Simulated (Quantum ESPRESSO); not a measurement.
# Collinear magnetic orders of SrMn2As2 with Quantum ESPRESSO, part 2 of 3

Does SrMn2As2 prefer parallel or opposed moments, or none?

Quantum ESPRESSO 7.5; PBE; plane waves with GBRV 1.5 PBE potentials, no spin-orbit coupling.

So far, absolute magnetization (μB): step 2 (start 1: ferro ++) 6.50.

## Step 3: Start 2: antiferro +−

pw.in reads:

```
&CONTROL
  calculation = 'scf'
  prefix = 'pwscf'
  outdir = './tmp'
  pseudo_dir = './pseudo'
  disk_io = 'nowf'
/
&SYSTEM
  ibrav = 0
  celldm(1) = 8
  nat = 5
  ntyp = 4
  ecutwfc = 40
  ecutrho = 280
  nbnd = 34
  occupations = 'smearing'
  smearing = 'fd'
  degauss = 0.00367493
  nspin = 2
  starting_magnetization(1) = 0
  starting_magnetization(2) = 0.2333
  starting_magnetization(3) = -0.2333
  starting_magnetization(4) = 0
/
&ELECTRONS
  conv_thr = 1d-08
  electron_maxstep = 150
  mixing_beta = 0.3
/
ATOMIC_SPECIES
Sr     87.6200 sr_pbe_v1.uspp.F.UPF
Mn1    54.9380 mn_pbe_v1.5.uspp.F.UPF
Mn2    54.9380 mn_pbe_v1.5.uspp.F.UPF
As     74.9216 as_pbe_v1.uspp.F.UPF
CELL_PARAMETERS alat
   0.9628886845732    0.0000000000000    0.0000000000000
  -0.4814443422984    0.8338860618582    0.0000000000000
   0.0000000000000    0.0000000000000    1.7365324055280
ATOMIC_POSITIONS crystal
Sr      0.0000000000    0.0000000000    0.0000000000
Mn1     0.6666666700    0.3333333300    0.3876830000
Mn2     0.3333333300    0.6666666700    0.6123170000
As      0.6666666700    0.3333333300    0.7179570000
As      0.3333333300    0.6666666700    0.2820430000
K_POINTS automatic
10 10 4 0 0 0
```

Started as:

```sh
OMP_NUM_THREADS=1 mpirun -n 4 pw.x -nk 4 -in pw.in > pw.out
```

What it wrote:

```text
[banner, memory and clock lines left out]
Program PWSCF v.7.5 starts

     Message from routine setup:
     using ibrav=0 with symmetry is DISCOURAGED, use correct ibrav instead

     bravais-lattice index     =            0
     lattice parameter (alat)  =       8.0000  a.u.
     unit-cell volume          =     713.8972 (a.u.)^3
     number of atoms/cell      =            5
     number of atomic types    =            4
     number of electrons       =        50.00
     number of Kohn-Sham states=           34
     kinetic-energy cutoff     =      40.0000  Ry
     charge density cutoff     =     280.0000  Ry
     scf convergence threshold =      1.0E-08
     mixing beta               =       0.3000
     number of iterations used =            8  plain     mixing
     Exchange-correlation= SLA  PW   PBE  PBE
                           (   1   4   3   4   0   0   0)

     celldm(1)=   8.000000  celldm(2)=   0.000000  celldm(3)=   0.000000
     celldm(4)=   0.000000  celldm(5)=   0.000000  celldm(6)=   0.000000

     crystal axes: (cart. coord. in units of alat)
               a(1) = (   0.962889   0.000000   0.000000 )
               a(2) = (  -0.481444   0.833886   0.000000 )
               a(3) = (   0.000000   0.000000   1.736532 )

     reciprocal axes: (cart. coord. in units 2 pi/alat)
               b(1) = (  1.038542  0.599602 -0.000000 )
               b(2) = (  0.000000  1.199205  0.000000 )
               b(3) = (  0.000000 -0.000000  0.575860 )

     PseudoPot. # 1 for Sr read from file:
     sr_pbe_v1.uspp.F.UPF
     Pseudo is Ultrasoft + core correction, Zval = 10.0

     PseudoPot. # 2 for Mn read from file:
     mn_pbe_v1.5.uspp.F.UPF
     Pseudo is Ultrasoft + core correction, Zval = 15.0

     PseudoPot. # 3 for Mn read from file:
     mn_pbe_v1.5.uspp.F.UPF
     Pseudo is Ultrasoft + core correction, Zval = 15.0

     PseudoPot. # 4 for As read from file:
     as_pbe_v1.uspp.F.UPF
     Pseudo is Ultrasoft + core correction, Zval =  5.0

     atomic species   valence    mass     pseudopotential
     Sr               10.00    87.62000     Sr( 1.00)
     Mn1              15.00    54.93800     Mn( 1.00)
     Mn2              15.00    54.93800     Mn( 1.00)
     As                5.00    74.92160     As( 1.00)

     Starting magnetic structure
     atomic species   magnetization
     Sr              0.000
     Mn1             0.233
     Mn2            -0.233
     As              0.000

      6 Sym. Ops. (no inversion) found

   Cartesian axes

     site n.     atom                  positions (alat units)
         1        Sr     tau(   1) = (   0.0000000   0.0000000   0.0000000  )
         2        Mn1    tau(   2) = (   0.4814443   0.2779620   0.6732241  )
         3        Mn2    tau(   3) = (  -0.0000000   0.5559240   1.0633083  )
         4        As     tau(   4) = (   0.4814443   0.2779620   1.2467556  )
         5        As     tau(   5) = (  -0.0000000   0.5559240   0.4897768  )

     number of k points=    50  Fermi-Dirac smearing, width (Ry)=  0.0037
                       cart. coord. in units 2pi/alat
        k(    1) = (   0.0000000   0.0000000   0.0000000), wk =   0.0025000
        k(    2) = (   0.0000000   0.0000000   0.1439651), wk =   0.0050000
        k(    3) = (   0.0000000   0.0000000  -0.2879301), wk =   0.0025000
        k(    4) = (   0.0000000   0.1199205   0.0000000), wk =   0.0150000
        k(    5) = (   0.0000000   0.1199205   0.1439651), wk =   0.0150000
        [... 45 further k-points ...]

     Dense  grid:    56575 G-vectors     FFT dimensions: (  45,  45,  75)

     Smooth grid:    24427 G-vectors     FFT dimensions: (  32,  32,  60)

     Check: negative core charge=   -0.000020
     Generating pointlists ...
     new r_m :   0.3056 (alat units)  2.4450 (a.u.) for type    1
     new r_m :   0.2366 (alat units)  1.8927 (a.u.) for type    2
     new r_m :   0.2366 (alat units)  1.8927 (a.u.) for type    3
     new r_m :   0.2366 (alat units)  1.8927 (a.u.) for type    4

     Initial potential from superposition of free atoms

     starting charge      48.9657, renormalised to      50.0000

     negative rho (up, down):  3.229E-02 3.229E-02
     Starting wfcs are   47 randomized atomic wfcs

     Self-consistent Calculation

     iteration #  1     ecut=    40.00 Ry     beta= 0.30
     Davidson diagonalization with overlap
     ethr =  1.00E-02,  avg # of iterations =  2.0

     negative rho (up, down):  3.208E-02 3.208E-02

     total energy              =    -573.03654947 Ry
     estimated scf accuracy    <       1.32583730 Ry

     total magnetization       =     0.00 Bohr mag/cell
     absolute magnetization    =     7.09 Bohr mag/cell

     iteration #  2     ecut=    40.00 Ry     beta= 0.30
     Davidson diagonalization with overlap
     ethr =  2.65E-03,  avg # of iterations =  2.0

     negative rho (up, down):  3.207E-02 3.207E-02

     total energy              =    -573.16364964 Ry
     estimated scf accuracy    <       0.71363235 Ry

     total magnetization       =    -0.00 Bohr mag/cell
     absolute magnetization    =     6.72 Bohr mag/cell

     [... further iterations left out ...]

     iteration # 14     ecut=    40.00 Ry     beta= 0.30
     Davidson diagonalization with overlap
     ethr =  1.33E-09,  avg # of iterations =  2.0

     negative rho (up, down):  3.281E-02 3.281E-02

     total energy              =    -573.30979151 Ry
     estimated scf accuracy    <       0.00000004 Ry

     total magnetization       =    -0.00 Bohr mag/cell
     absolute magnetization    =     7.73 Bohr mag/cell

     iteration # 15     ecut=    40.00 Ry     beta= 0.30
     Davidson diagonalization with overlap
     ethr =  8.87E-11,  avg # of iterations =  2.3

     negative rho (up, down):  3.281E-02 3.281E-02

     Magnetic moment per site  (integrated on atomic sphere of radius R)
     atom   1 (R=0.306)  charge=  8.1395  magn=  0.0000
     atom   2 (R=0.237)  charge= 13.0739  magn=  3.3448
     atom   3 (R=0.237)  charge= 13.0739  magn= -3.3448
     atom   4 (R=0.237)  charge=  2.7301  magn=  0.0160
     atom   5 (R=0.237)  charge=  2.7301  magn= -0.0160

     End of self-consistent calculation

     Number of k-points >= 100: set verbosity='high' to print the bands.

     the Fermi energy is     9.9319 ev

!    total energy              =    -573.30979153 Ry
     estimated scf accuracy    <          3.0E-09 Ry
     smearing contrib. (-TS)   =      -0.00130776 Ry
     internal energy E=F+TS    =    -573.30848377 Ry

     The total energy is F=E-TS. E is the sum of the following terms:
     one-electron contribution =    -358.43823133 Ry
     hartree contribution      =     196.34910415 Ry
     xc contribution           =    -134.97618672 Ry
     ewald contribution        =    -276.24316987 Ry

     total magnetization       =     0.00 Bohr mag/cell
     absolute magnetization    =     7.73 Bohr mag/cell

     convergence has been achieved in  15 iterations
```

The job ended after 50 s (4 MPI ranks of Intel Xeon Platinum 8559C (Emerald Rapids), shared host; peak memory 0.71 GiB).

Spin moment in the atom's sphere by atom:

| atom | spin moment in the atom's sphere (μB) |
| --- | --- |
| Sr1 | 0.00 |
| Mn2 | 3.34 |
| Mn3 | -3.34 |
| As4 | 0.02 |
| As5 | -0.02 |

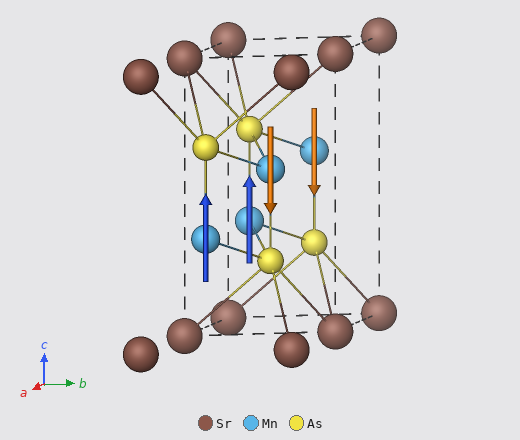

Spin moment in the atom's sphere as arrows, the longest 3.34 μB. Up and down stand for the sign. Arrows give size and sign along the axis of quantisation, drawn up and down the page. The two directions have two colours. Bonds to atoms that aren't drawn are left out. 2×1×1 cells are drawn. Some periodic images of atoms are drawn too.

Numbers from this step:

| Property | Result |
| --- | --- |
| smearing term TS | 0.01779 eV |
| magnetization | 0 μB |
| absolute magnetization | 7.734 μB |
| final state | antiferromagnetic |

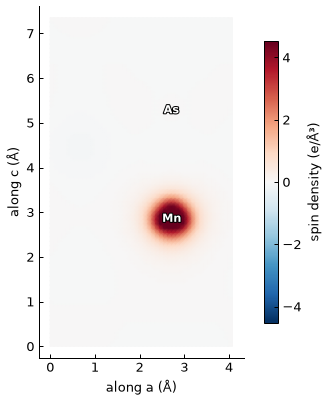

Spin density in the ac plane at fractional y = 0.333, with atoms of Mn and As within 0.2 Å of it.

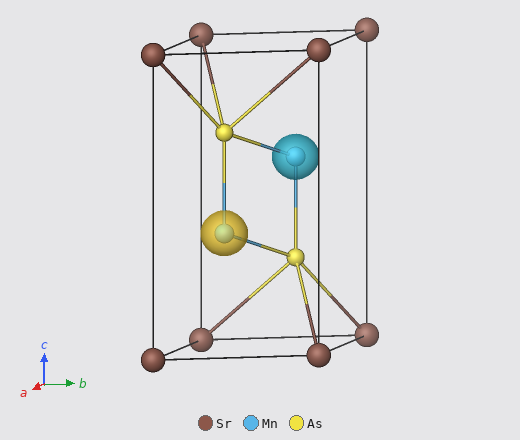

Surfaces of spin density = ±1.2 e/Å³, which hold about 50 % of the integral of its size. The two colours are the two signs. Bonds to atoms that aren't drawn are left out.

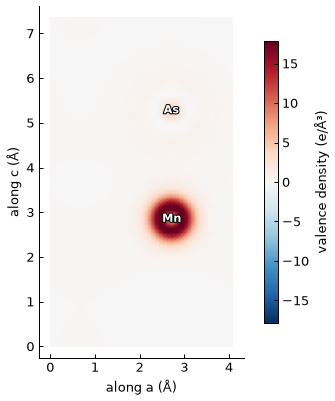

Valence density in the ac plane at fractional y = 0.333, with atoms of Mn and As within 0.2 Å of it. It is the smooth field of the valence electrons, not physical close to the nuclei.

## Step 4: Run 3, typed as antiferro q=(0,0,1/2) +−−+

This order needs a doubled cell of 10 atoms. The wavevector q is in fractions of the reciprocal vectors of the crystal's primitive cell, as the cells of these inputs are built from it; moments change sign between cells as cos(2π q·R).

pw.in reads:

```
&CONTROL
  calculation = 'scf'
  prefix = 'pwscf'
  outdir = './tmp'
  pseudo_dir = './pseudo'
  disk_io = 'nowf'
/
&SYSTEM
  ibrav = 0
  celldm(1) = 8
  nat = 10
  ntyp = 4
  ecutwfc = 40
  ecutrho = 280
  nbnd = 64
  occupations = 'smearing'
  smearing = 'fd'
  degauss = 0.00367493
  nspin = 2
  starting_magnetization(1) = 0
  starting_magnetization(2) = 0.2333
  starting_magnetization(3) = -0.2333
  starting_magnetization(4) = 0
/
&ELECTRONS
  conv_thr = 2d-08
  electron_maxstep = 150
  mixing_beta = 0.3
/
ATOMIC_SPECIES
Sr     87.6200 sr_pbe_v1.uspp.F.UPF
Mn1    54.9380 mn_pbe_v1.5.uspp.F.UPF
Mn2    54.9380 mn_pbe_v1.5.uspp.F.UPF
As     74.9216 as_pbe_v1.uspp.F.UPF
CELL_PARAMETERS alat
   0.9628886845732    0.0000000000000    0.0000000000000
  -0.4814443422984    0.8338860618582    0.0000000000000
   0.0000000000000    0.0000000000000    3.4730648110561
ATOMIC_POSITIONS crystal
Sr      0.0000000000    0.0000000000    0.0000000000
Sr      0.0000000000    0.0000000000    0.5000000000
Mn1     0.6666666700    0.3333333300    0.1938415000
Mn2     0.6666666700    0.3333333300    0.6938415000
Mn2     0.3333333300    0.6666666700    0.3061585000
Mn1     0.3333333300    0.6666666700    0.8061585000
As      0.6666666700    0.3333333300    0.3589785000
As      0.6666666700    0.3333333300    0.8589785000
As      0.3333333300    0.6666666700    0.1410215000
As      0.3333333300    0.6666666700    0.6410215000
K_POINTS automatic
10 10 2 0 0 0
```

What it wrote:

```text
     [... lines left out ...]
Program PWSCF v.7.5 starts
     [... lines left out ...]
     number of atoms/cell      =           10
     [... lines left out ...]
     number of electrons       =       100.00
     number of Kohn-Sham states=           64
     kinetic-energy cutoff     =      40.0000  Ry
     charge density cutoff     =     280.0000  Ry
     scf convergence threshold =      2.0E-08
     [... lines left out ...]
     12 Sym. Ops., with inversion, found
     [... lines left out ...]
     number of k points=    28  Fermi-Dirac smearing, width (Ry)=  0.0037
     [... lines left out ...]
     iteration # 17     ecut=    40.00 Ry     beta= 0.30
     [... lines left out ...]
     Magnetic moment per site  (integrated on atomic sphere of radius R)
     atom   1 (R=0.306)  charge=  8.1404  magn=  0.0054
     atom   2 (R=0.306)  charge=  8.1404  magn= -0.0054
     atom   3 (R=0.237)  charge= 13.0736  magn=  3.3501
     atom   4 (R=0.237)  charge= 13.0735  magn= -3.3502
     atom   5 (R=0.237)  charge= 13.0735  magn= -3.3502
     atom   6 (R=0.237)  charge= 13.0736  magn=  3.3501
     atom   7 (R=0.237)  charge=  2.7304  magn=  0.0154
     atom   8 (R=0.237)  charge=  2.7304  magn= -0.0154
     atom   9 (R=0.237)  charge=  2.7304  magn= -0.0154
     atom  10 (R=0.237)  charge=  2.7304  magn=  0.0154
     [... lines left out ...]
     the Fermi energy is     9.8827 ev
!    total energy              =   -1146.61677754 Ry
     estimated scf accuracy    <       0.00000001 Ry
     smearing contrib. (-TS)   =      -0.00259028 Ry
     [... lines left out ...]
     total magnetization       =    -0.00 Bohr mag/cell
     absolute magnetization    =    15.45 Bohr mag/cell
     convergence has been achieved in  17 iterations
```

Run time: 2.6 min. Hardware: 4 MPI ranks; peak memory 1.3 GiB; 10 min of CPU time.

Spin moment in the atom's sphere by atom:

| atom | spin moment in the atom's sphere (μB) |
| --- | --- |
| Sr1 | 0.01 |
| Sr2 | -0.01 |
| Mn3 | 3.35 |
| Mn4 | -3.35 |
| Mn5 | -3.35 |
| Mn6 | 3.35 |
| As7 | 0.02 |
| As8 | -0.02 |
| As9 | -0.02 |
| As10 | 0.02 |

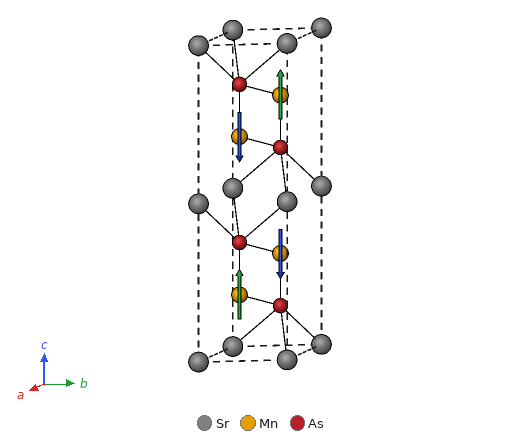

Spin moment in the atom's sphere as arrows, the longest 3.35 μB. Up and down stand for the sign. Arrows give size and sign along the axis of quantisation, drawn up and down the page. The two directions have two colours. Bonds to atoms that aren't drawn are left out. Some periodic images of atoms are drawn too.

Read from the output:

```
smearing term TS       : 0.03524 eV
magnetization          : 0 μB
absolute magnetization : 15.45 μB
final state            : antiferromagnetic
```

## Step 5: Run 4, typed as antiferro q=(0,1/2,0) +−+−

This order needs a doubled cell of 10 atoms.

pw.in reads:

```
&CONTROL
  calculation = 'scf'
  prefix = 'pwscf'
  outdir = './tmp'
  pseudo_dir = './pseudo'
  disk_io = 'nowf'
/
&SYSTEM
  ibrav = 0
  celldm(1) = 8
  nat = 10
  ntyp = 4
  ecutwfc = 40
  ecutrho = 280
  nbnd = 64
  occupations = 'smearing'
  smearing = 'fd'
  degauss = 0.00367493
  nspin = 2
  starting_magnetization(1) = 0
  starting_magnetization(2) = 0.2333
  starting_magnetization(3) = -0.2333
  starting_magnetization(4) = 0
/
&ELECTRONS
  conv_thr = 2d-08
  electron_maxstep = 150
  mixing_beta = 0.3
/
ATOMIC_SPECIES
Sr     87.6200 sr_pbe_v1.uspp.F.UPF
Mn1    54.9380 mn_pbe_v1.5.uspp.F.UPF
Mn2    54.9380 mn_pbe_v1.5.uspp.F.UPF
As     74.9216 as_pbe_v1.uspp.F.UPF
CELL_PARAMETERS alat
   0.9628886845732    0.0000000000000    0.0000000000000
  -0.9628886845968    1.6677721237164    0.0000000000000
   0.0000000000000    0.0000000000000    1.7365324055280
ATOMIC_POSITIONS crystal
Sr      0.0000000000    0.0000000000    0.0000000000
Sr      0.0000000000    0.5000000000    0.0000000000
Mn1     0.6666666700    0.1666666650    0.3876830000
Mn2     0.6666666700    0.6666666650    0.3876830000
Mn1     0.3333333300    0.3333333350    0.6123170000
Mn2     0.3333333300    0.8333333350    0.6123170000
As      0.6666666700    0.1666666650    0.7179570000
As      0.6666666700    0.6666666650    0.7179570000
As      0.3333333300    0.3333333350    0.2820430000
As      0.3333333300    0.8333333350    0.2820430000
K_POINTS automatic
10 5 4 0 0 0
```

What it wrote:

```text
     [... lines left out ...]
Program PWSCF v.7.5 starts
     [... lines left out ...]
     number of atoms/cell      =           10
     [... lines left out ...]
     number of electrons       =       100.00
     number of Kohn-Sham states=           64
     kinetic-energy cutoff     =      40.0000  Ry
     charge density cutoff     =     280.0000  Ry
     scf convergence threshold =      2.0E-08
     [... lines left out ...]
      4 Sym. Ops., with inversion, found ( 2 have fractional translation)
     [... lines left out ...]
     number of k points=    66  Fermi-Dirac smearing, width (Ry)=  0.0037
     [... lines left out ...]
     iteration # 18     ecut=    40.00 Ry     beta= 0.30
     [... lines left out ...]
     Magnetic moment per site  (integrated on atomic sphere of radius R)
     atom   1 (R=0.306)  charge=  8.1423  magn= -0.0000
     atom   2 (R=0.306)  charge=  8.1423  magn= -0.0000
     atom   3 (R=0.237)  charge= 13.0831  magn=  3.2901
     atom   4 (R=0.237)  charge= 13.0830  magn= -3.2901
     atom   5 (R=0.237)  charge= 13.0831  magn=  3.2901
     atom   6 (R=0.237)  charge= 13.0830  magn= -3.2901
     atom   7 (R=0.237)  charge=  2.7261  magn= -0.0214
     atom   8 (R=0.237)  charge=  2.7261  magn=  0.0214
     atom   9 (R=0.237)  charge=  2.7261  magn= -0.0214
     atom  10 (R=0.237)  charge=  2.7261  magn=  0.0214
     [... lines left out ...]
     the Fermi energy is     9.6851 ev
!    total energy              =   -1146.56557564 Ry
     estimated scf accuracy    <          8.2E-09 Ry
     smearing contrib. (-TS)   =      -0.00404117 Ry
     [... lines left out ...]
     total magnetization       =    -0.00 Bohr mag/cell
     absolute magnetization    =    15.19 Bohr mag/cell
     convergence has been achieved in  18 iterations
```

Elapsed: 5.7 min, on 4 MPI ranks; peak memory 1.7 GiB; 23 min of CPU time.

Read from the output:

```yaml
smearing_term_ts: 0.05498 eV
magnetization: 0 μB
absolute_magnetization: 15.19 μB
final_state: antiferromagnetic
largest_moment: 3.290 μB
```

[end of part 2 of 3]

[Logs and program files are shortened in this print: banners, set-up blocks, solver, clock and traceback lines can be left out without a mark of their own.]

[Logs are printed without paths, hosts, clocks, repeated set-up lines and the standing remarks that a program may print on its own settings, such as how far it seeks lower states.]

[Hosts, paths, dates, database ids (printed as entryN), source tags and the programs' standing remarks are cut or masked in the printed files.]

[Where a cell is said to come from a database of computed structures, the database is the Materials Project.]
